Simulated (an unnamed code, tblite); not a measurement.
# The cluster C2Cr2: spin-state energies by level

Is the singlet the ground state of the cluster C2Cr2? Other spin states are computed and compared level by level.

Computed with the unnamed code, Gaussian basis. Level: as each input shows.

The runs, in order: triplet, relaxed (GFN1-xTB, GFN2-xTB, PBE0-D4/def2-TZVP, PBE-D4/def2-TZVP, r2SCAN-D4/def2-TZVP, ωB97M-V/def2-TZVP, CAM-B3LYP-D4/def2-TZVP, HF/def2-TZVP, LDA/def2-TZVP, r2SCAN0-D4/def2-TZVP, HF/STO-3G, RPA/def2-TZVP); quintet, relaxed (GFN1-xTB, GFN2-xTB, PBE0-D4/def2-TZVP, PBE-D4/def2-TZVP, r2SCAN-D4/def2-TZVP, ωB97M-V/def2-TZVP, CAM-B3LYP-D4/def2-TZVP, HF/def2-TZVP, LDA/def2-TZVP, r2SCAN0-D4/def2-TZVP, HF/STO-3G, RPA/def2-TZVP); broken-symmetry singlet, at the geometry of the singlet (PBE0-D4/def2-TZVP, PBE-D4/def2-TZVP, r2SCAN-D4/def2-TZVP); the singlet's energies come from earlier runs.

## (1) The relaxed structure

The geometry is that of the singlet, from an earlier relaxation (PBE-D4/def2-SVP). At that level it is the lowest of the isomers that a small search found.

4 atoms, charge 0, spin multiplicity 1.

Atoms are counted from 1 here; the program's logs count them from 0.

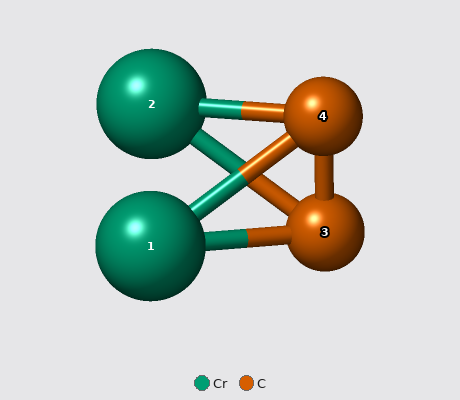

The geometry (chromium teal, carbon orange); atoms are numbered from 1 in the order of the file.

Geometry (Å):

```xyz
4

Cr    0.6975   -1.0285   -0.0616
Cr    0.0226   -0.1669    1.2328
C    -0.6376    0.0953   -0.9278
C    -0.0825    1.1002   -0.2434
```

No spin-orbit coupling is included.

## (2) Relaxing the triplet

in.yaml reads:

```yaml
crystal:
  periodic: [false, false, false]
  atoms:
    - {symbol: Cr, position_ang: [0.697483, -1.028531, -0.061608]}
    - {symbol: Cr, position_ang: [0.022617, -0.166931, 1.232792]}
    - {symbol: C, position_ang: [-0.637624, 0.095311, -0.927759]}
    - {symbol: C, position_ang: [-0.082477, 1.100151, -0.243425]}
basis:
  gaussian: {orbitals: def2-SVP}
magnetization: {spin_polarized: true, initial_magnetization: 2}
hamiltonian: {xc: pbe, dispersion: d4}
scf: {omitted_lower_state_checks: [starts]}
output: {orbitals: {seedname: orbitals}}
relax: {f_tol: 0.02, max_steps: 100}
```

Started as:

```
> dft run in.yaml --threads 4 --pin off --events-out ev --progress --plain --max-ram 3916MiB
```

Output, shortened:

```text
Functional definition: PBE
  name "PBE"
  cite "Perdew, Burke & Ernzerhof, Phys. Rev. Lett. 77, 3865 (1996) doi:10.1103/PhysRevLett.77.3865"
  parent pbe
[...]
1110 factors; their error is unknown
[...]
mean field -58887.52130591 eV, -2164.0764925965 hartree, gradient 5.6e-6 eV, S^2 2.440268; 0 other end points of the search recorded, 0 dependent functions left out
[...]
reference -58887.52136225 eV, -2164.0764946670 hartree; 31, 29 occupied and 59, 61 virtual orbitals, 1110 factors
WARN: the results are in doubt because the forces break the atoms' symmetry
relax step   1: F+E_penalty+E_count = -58887.67391671 eV  Δ(F+E_penalty+E_count) = +0.000e0 eV  max|allowed force component| = 2.837e0 eV/Å  Δτ_max = 0.0000 Å  (98 SCF iters, accepted)
[...]
1110 factors; their error is unknown
mean field -58888.16530977 eV, -2164.1001593020 hartree, gradient 1.0e-5 eV, S^2 2.152983; 0 other end points of the search recorded, 0 dependent functions left out
[...]
reference -58888.16536144 eV, -2164.1001612009 hartree; 31, 29 occupied and 59, 61 virtual orbitals, 1110 factors
Total energy: -58888.31855744 eV, -2164.1057910501 hartree
Atom 0 at     0.463168    -1.012423    -0.032814 Å, force    -0.000942     0.000419    -0.008571 eV/Å
Atom 1 at     0.328094    -0.038119     1.466991 Å, force    -0.000459     0.002841     0.010527 eV/Å
Atom 2 at    -0.414805     0.290885    -1.328220 Å, force    -0.000710    -0.000432     0.003762 eV/Å
Atom 3 at    -0.376459     0.759657    -0.105957 Å, force     0.002111    -0.002827    -0.005718 eV/Å
Dipole moment:     0.497675    -0.615819     1.001373 e Å
Checks for a lower state left out: starts
```

Run time: 27 s. Hardware: 4 threads of AMD EPYC 9R45, shared host.

Along the way: (the energy doesn't fall at every step)

| step | energy from step 1 (eV) | largest force component (eV/Å) |
| --- | --- | --- |
| 1 | 0.0000 | 2.8374 |
| 2 | -0.1273 | 1.6253 |
| 3 | -0.2034 | 0.3797 |
| 4 | -0.2147 | 0.1387 |
| 5 | -0.2166 | 0.0354 |
| 6 | -0.2168 | 0.0369 |
| 7 | -0.2171 | 0.0320 |
| 8 | -0.2284 | 0.4816 |
| 9 | -0.2835 | 1.8176 |
| 10 | -0.4234 | 2.0659 |
| 11 | -0.3064 | 1.2818 |
| 12 | -0.5540 | 0.7932 |
| 13 | -0.6115 | 0.5447 |
| 14 | -0.6179 | 0.5973 |
| 15 | -0.6137 | 0.5489 |
| 16 | -0.6396 | 0.0967 |
| 17 | -0.6428 | 0.2247 |
| 18 | -0.6442 | 0.0840 |
| 19 | -0.6444 | 0.0286 |
| 20 | -0.6446 | 0.0105 |

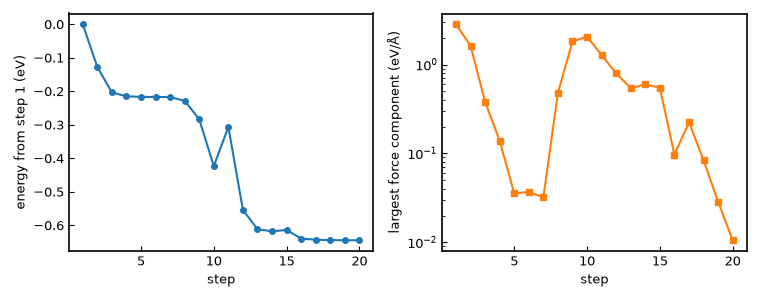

Energy and largest force along the relaxation.

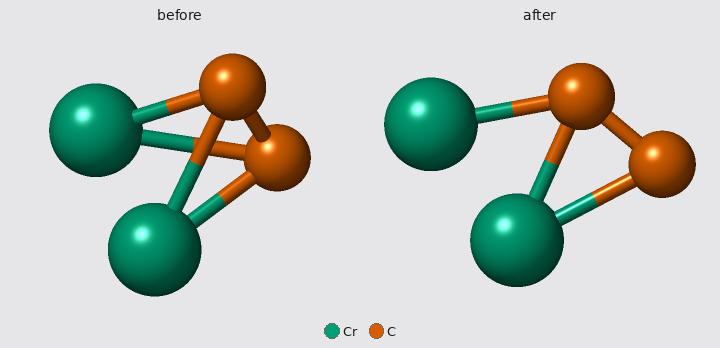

The geometry before (left) and after (right).

Distances of close pairs at the start and the end, largest changes first:

| bond | before (Å) | after (Å) | change (Å) |
| --- | --- | --- | --- |
| Cr2–C3 | 2.274 | 2.911 | +0.637 |
| Cr1–C4 | 2.274 | 1.962 | -0.312 |
| Cr1–Cr2 | 1.695 | 1.794 | +0.099 |
| Cr1–C3 | 1.948 | 2.037 | +0.088 |
| Cr2–C4 | 1.948 | 1.899 | -0.049 |
| C3–C4 | 1.336 | 1.310 | -0.027 |

Contacts that opened: Cr2–C3 2.27 to 2.91 Å.

## (3) Triplet, first pass, PBE0-D4/def2-SVP

start.molden holds the orbitals of an earlier run on this state, given as this run's starting guess.

in.yaml reads:

```yaml
crystal:
  periodic: [false, false, false]
  atoms:
    - {symbol: Cr, position_ang: [0.463168, -1.012423, -0.032814]}
    - {symbol: Cr, position_ang: [0.328094, -0.038119, 1.466991]}
    - {symbol: C, position_ang: [-0.414805, 0.290885, -1.328220]}
    - {symbol: C, position_ang: [-0.376459, 0.759657, -0.105957]}
basis:
  gaussian: {orbitals: def2-SVP, initial_orbitals: start.molden}
magnetization: {spin_polarized: true, initial_magnetization: 2}
hamiltonian: {xc: pbe0, dispersion: d4}
output: {orbitals: {seedname: orbitals}}
```

Launched as before.

Output, shortened:

```text
Functional definition: PBE0
  name "PBE0"
  cite "Adamo & Barone, J. Chem. Phys. 110, 6158 (1999) doi:10.1063/1.478522"
  cite "Perdew, Burke & Ernzerhof, Phys. Rev. Lett. 77, 3865 (1996) doi:10.1103/PhysRevLett.77.3865"
  parent pbe
[...]
1000 factors; integrals over basis functions are off by at most 1.2e-3 eV
[...]
mean field -58886.67775132 eV, -2164.0454925372 hartree, gradient 1.1e-5 eV, S^2 3.647635; 13 other end points of the search recorded, 0 dependent functions left out
reference -58886.67779260 eV, -2164.0454940542 hartree; 31, 29 occupied and 59, 61 virtual orbitals, 1000 factors
Total energy: -58886.80551792 eV, -2164.0501878732 hartree
```

Run time: 12 s. Hardware: 4 threads of AMD EPYC 9R45, shared host.

HOMO -5.76 eV, LUMO -2.57 eV (over both spins); ⟨S²⟩ 3.648 (pure: 2.00); the next solution that the search met lies 0.005 eV higher. Doubts: spin contamination.

## (4) Triplet, GFN1-xTB

Tight binding, by tblite at 300 K electronic temperature and without a spin-polarisation term:

```python
tblite.interface.Calculator('GFN1-xTB', numbers, positions, charge=0, uhf=2).singlepoint()
```

Energy -203.6887 eV.

## (5) Triplet, GFN2-xTB

Tight binding, by tblite at 300 K electronic temperature and without a spin-polarisation term:

```python
tblite.interface.Calculator('GFN2-xTB', numbers, positions, charge=0, uhf=2).singlepoint()
```

Energy -210.8452 eV.

## (6) Triplet, PBE0-D4/def2-TZVP

in.yaml: that of step 3 with these lines changed.

```diff
@@ -8,5 +8,6 @@
 basis:
-  gaussian: {orbitals: def2-SVP, initial_orbitals: start.molden}
+  gaussian: {orbitals: def2-TZVP, initial_orbitals: start.molden}
 magnetization: {spin_polarized: true, initial_magnetization: 2}
 hamiltonian: {xc: pbe0, dispersion: d4}
+scf: {omitted_lower_state_checks: [starts]}
 output: {orbitals: {seedname: orbitals}}
```

Same command.

Output, shortened:

```text
Functional definition: PBE0
  name "PBE0"
  cite "Adamo & Barone, J. Chem. Phys. 110, 6158 (1999) doi:10.1063/1.478522"
  cite "Perdew, Burke & Ernzerhof, Phys. Rev. Lett. 77, 3865 (1996) doi:10.1103/PhysRevLett.77.3865"
  parent pbe
[...]
1338 factors; their error is unknown
[...]
mean field -58896.79207793 eV, -2164.4171871845 hartree, gradient 1.4e-5 eV, S^2 3.614738; 0 other end points of the search recorded, 0 dependent functions left out
reference -58896.79211015 eV, -2164.4171883683 hartree; 31, 29 occupied and 121, 123 virtual orbitals, 1338 factors
Total energy: -58896.91983547 eV, -2164.4218821874 hartree
Checks for a lower state left out: starts
```

It took 3.4 s on 4 threads of AMD EPYC 9R45, shared host; peak memory 0.79 GiB.

Report: HOMO -5.90 eV, LUMO -2.79 eV (over both spins); ⟨S²⟩ 3.615 (pure: 2.00). Doubts: spin contamination.

## (7) Triplet, PBE-D4/def2-TZVP

in.yaml: that of step 6 with these lines changed.

```diff
@@ -10,3 +10,3 @@
 magnetization: {spin_polarized: true, initial_magnetization: 2}
-hamiltonian: {xc: pbe0, dispersion: d4}
+hamiltonian: {xc: pbe, dispersion: d4}
 scf: {omitted_lower_state_checks: [starts]}
```

Launched as before.

Output, shortened:

```text
Functional definition: PBE
  name "PBE"
  cite "Perdew, Burke & Ernzerhof, Phys. Rev. Lett. 77, 3865 (1996) doi:10.1103/PhysRevLett.77.3865"
  parent pbe
[...]
1218 factors; their error is unknown
[...]
mean field -58898.41105606 eV, -2164.4766835333 hartree, gradient 1.0e-5 eV, S^2 2.128855; 0 other end points of the search recorded, 0 dependent functions left out
reference -58898.41109664 eV, -2164.4766850246 hartree; 31, 29 occupied and 121, 123 virtual orbitals, 1218 factors
Total energy: -58898.56429264 eV, -2164.4823148738 hartree
Checks for a lower state left out: starts
```

It took 2.5 s on 4 threads of AMD EPYC 9R45, shared host.

Report: HOMO -4.39 eV, LUMO -3.55 eV (over both spins); ⟨S²⟩ 2.129 (pure: 2.00).

## (8) Triplet, r2SCAN-D4/def2-TZVP

in.yaml: that of step 7 with these lines changed.

```diff
@@ -10,3 +10,3 @@
 magnetization: {spin_polarized: true, initial_magnetization: 2}
-hamiltonian: {xc: pbe, dispersion: d4}
+hamiltonian: {xc: r2scan, dispersion: d4}
 scf: {omitted_lower_state_checks: [starts]}
```

The command is unchanged.

Output, shortened:

```text
Functional definition: r2SCAN
  name "r2SCAN"
  cite "Furness, Kaplan, Ning, Perdew & Sun, J. Phys. Chem. Lett. 11, 8208 (2020) doi:10.1021/acs.jpclett.0c02405"
  cite "Furness, Kaplan, Ning, Perdew & Sun, J. Phys. Chem. Lett. 11, 9248 (2020) doi:10.1021/acs.jpclett.0c03077"
  parent r2scan
[...]
1218 factors; their error is unknown
[...]
mean field -58909.82638517 eV, -2164.8961891406 hartree, gradient 1.1e-5 eV, S^2 2.911916; 0 other end points of the search recorded, 0 dependent functions left out
reference -58909.82640845 eV, -2164.8961899959 hartree; 31, 29 occupied and 121, 123 virtual orbitals, 1218 factors
Total energy: -58909.85525434 eV, -2164.8972500631 hartree
Checks for a lower state left out: starts
```

It took 5.5 s on 4 threads of AMD EPYC 9R45, shared host.

From the report: HOMO -4.76 eV, LUMO -3.46 eV (over both spins); ⟨S²⟩ 2.912 (pure: 2.00). Doubts: spin contamination.

## (9) Triplet, ωB97M-V/def2-TZVP

in.yaml: that of step 8 with these lines changed.

```diff
@@ -10,3 +10,3 @@
 magnetization: {spin_polarized: true, initial_magnetization: 2}
-hamiltonian: {xc: r2scan, dispersion: d4}
+hamiltonian: {xc: {name: wB97M-V}}
 scf: {omitted_lower_state_checks: [starts]}
```

Launched as before.

Output, shortened:

```text
Functional definition: wB97M-V
  name "wB97M-V"
  cite "Mardirossian & Head-Gordon, J. Chem. Phys. 144, 214110 (2016) doi:10.1063/1.4952647"
  cite "Becke, J. Chem. Phys. 107, 8554 (1997) doi:10.1063/1.475007"
  cite "Vydrov & Van Voorhis, J. Chem. Phys. 133, 244103 (2010) doi:10.1063/1.3521275"
  # Of w^i u^j: cxij and so on, Table III.
[...]
  gx(w, u) = 1 - cx + cx01*u + cx10*w
[...]
1278 factors; their error is unknown
266 factors; integrals over basis functions are off by at most 1.6e-5 eV
[...]
mean field -58906.17444084 eV, -2164.7619826619 hartree, gradient 9.7e-6 eV, S^2 3.721585; 0 other end points of the search recorded, 0 dependent functions left out
reference -58906.17448909 eV, -2164.7619844349 hartree; 31, 29 occupied and 121, 123 virtual orbitals, 1278 factors
Total energy: -58906.17448909 eV, -2164.7619844349 hartree
Checks for a lower state left out: starts
```

Wall time 14 s (4 threads of AMD EPYC 9R45, shared host); peak memory 1.1 GiB.

Report: HOMO -8.00 eV, LUMO -1.14 eV (over both spins); ⟨S²⟩ 3.722 (pure: 2.00). Doubts: spin contamination.

## (10) Triplet, CAM-B3LYP-D4/def2-TZVP

in.yaml: that of step 9 with these lines changed.

```diff
@@ -10,3 +10,3 @@
 magnetization: {spin_polarized: true, initial_magnetization: 2}
-hamiltonian: {xc: {name: wB97M-V}}
+hamiltonian: {xc: {name: CAM-B3LYP}, dispersion: d4}
 scf: {omitted_lower_state_checks: [starts]}
```

Same command.

Output, shortened:

```text
Functional definition: CAM-B3LYP
  name "CAM-B3LYP"
  cite "Yanai, Tew & Handy, Chem. Phys. Lett. 393, 51 (2004) doi:10.1016/j.cplett.2004.06.011"
  cite "Iikura, Tsuneda, Yanai & Hirao, J. Chem. Phys. 115, 3540 (2001) doi:10.1063/1.1383587"
  cite "Becke, Phys. Rev. A 38, 3098 (1988) doi:10.1103/PhysRevA.38.3098"
  cite "Lee, Yang & Parr, Phys. Rev. B 37, 785 (1988) doi:10.1103/PhysRevB.37.785"
[...]
1332 factors; their error is unknown
276 factors; integrals over basis functions are off by at most 3.0e-5 eV
[...]
mean field -58911.97690400 eV, -2164.9752192500 hartree, gradient 1.3e-5 eV, S^2 3.670649; 0 other end points of the search recorded, 0 dependent functions left out
reference -58911.97700923 eV, -2164.9752231169 hartree; 31, 29 occupied and 121, 123 virtual orbitals, 1332 factors
Total energy: -58912.11020115 eV, -2164.9801178299 hartree
Checks for a lower state left out: starts
```

Run time: 4.1 s. Hardware: 4 threads of AMD EPYC 9R45, shared host; peak memory 0.85 GiB.

HOMO -7.11 eV, LUMO -1.87 eV (over both spins); ⟨S²⟩ 3.671 (pure: 2.00). Doubts: spin contamination.

## (11) Triplet, HF/def2-TZVP

in.yaml: that of step 10 with these lines changed.

```diff
@@ -10,3 +10,3 @@
 magnetization: {spin_polarized: true, initial_magnetization: 2}
-hamiltonian: {xc: {name: CAM-B3LYP}, dispersion: d4}
+hamiltonian: {xc: hf}
 scf: {omitted_lower_state_checks: [starts]}
```

Same command.

Output, shortened:

```text
Functional definition: HF
  name "HF"
  cite "Fock, Z. Phys. 61, 126 (1930) doi:10.1007/BF01340294"
  parent pbe
[...]
1610 factors; their error is unknown
[...]
mean field -58832.04035349 eV, -2162.0376052015 hartree, gradient 6.9e-6 eV, S^2 5.502502; 0 other end points of the search recorded, 0 dependent functions left out
reference -58832.04035349 eV, -2162.0376052015 hartree; 31, 29 occupied and 121, 123 virtual orbitals, 1610 factors
Total energy: -58832.04035349 eV, -2162.0376052015 hartree
Checks for a lower state left out: starts
```

Run time: 2.9 s. Hardware: 4 threads of AMD EPYC 9R45, shared host; peak memory 0.75 GiB.

Report: HOMO -7.75 eV, LUMO 0.21 eV (over both spins); ⟨S²⟩ 5.503 (pure: 2.00). Doubts: spin contamination.

## (12) Triplet, LDA/def2-TZVP

in.yaml: that of step 11 with these lines changed.

```diff
@@ -10,3 +10,3 @@
 magnetization: {spin_polarized: true, initial_magnetization: 2}
-hamiltonian: {xc: hf}
+hamiltonian: {xc: lda}
 scf: {omitted_lower_state_checks: [starts]}
```

The command is unchanged.

Output, shortened:

```text
Functional definition: SPW92
  name "SPW92"
  cite "Dirac, Proc. Camb. Phil. Soc. 26, 376 (1930) doi:10.1017/S0305004100016108"
  cite "Slater, Phys. Rev. 81, 385 (1951) doi:10.1103/PhysRev.81.385"
  cite "Perdew & Wang, Phys. Rev. B 45, 13244 (1992) doi:10.1103/PhysRevB.45.13244"
[...]
1218 factors; their error is unknown
[...]
mean field -58772.93261756 eV, -2159.8654359706 hartree, gradient 3.0e-6 eV, S^2 2.009017; 0 other end points of the search recorded, 0 dependent functions left out
reference -58772.93265622 eV, -2159.8654373917 hartree; 31, 29 occupied and 121, 123 virtual orbitals, 1218 factors
Total energy: -58772.93265622 eV, -2159.8654373917 hartree
Checks for a lower state left out: starts
```

Wall time 0.95 s (4 threads of AMD EPYC 9R45, shared host).

HOMO -4.35 eV, LUMO -3.78 eV (over both spins); ⟨S²⟩ 2.009 (pure: 2.00).

(Continued in part 2 of 3.)
